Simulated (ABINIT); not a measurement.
# Structure of BePd

BePd, cubic, space group Pm3̄m (No. 221); a = 2.799 Å. The picture shows the structure after relaxing cell and atoms with PBEsol in ABINIT.

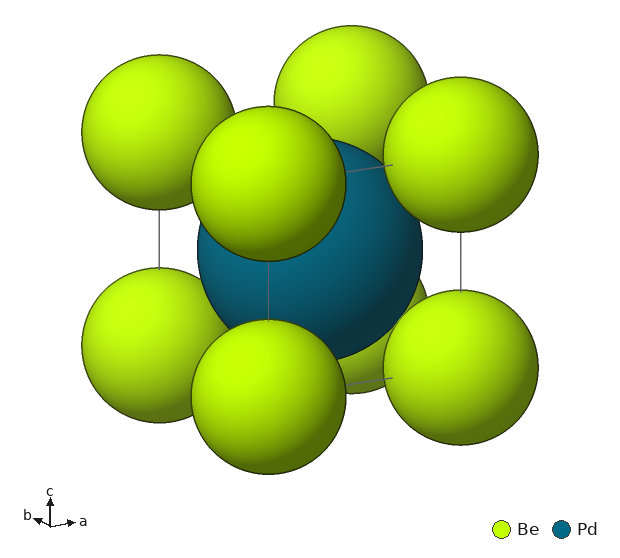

Balls are drawn so that nearest neighbours touch.

Each Be has eight Pd neighbours, 2.42 Å away, at the corners of a regular cube. Each Pd has eight Be and six Pd neighbours, eight at 2.42 Å and six at 2.80 Å.

With 1 formula unit in a cell of 21.9 Å³ the density is 8.74 g/cm³.

The run (ABINIT, relax cell and atoms, PBEsol, BePd, 2 atoms, k-mesh 12×12×12, cutoff 544.2 eV) took 33 s on 8 MPI ranks of Arm Neoverse V1, shared host.
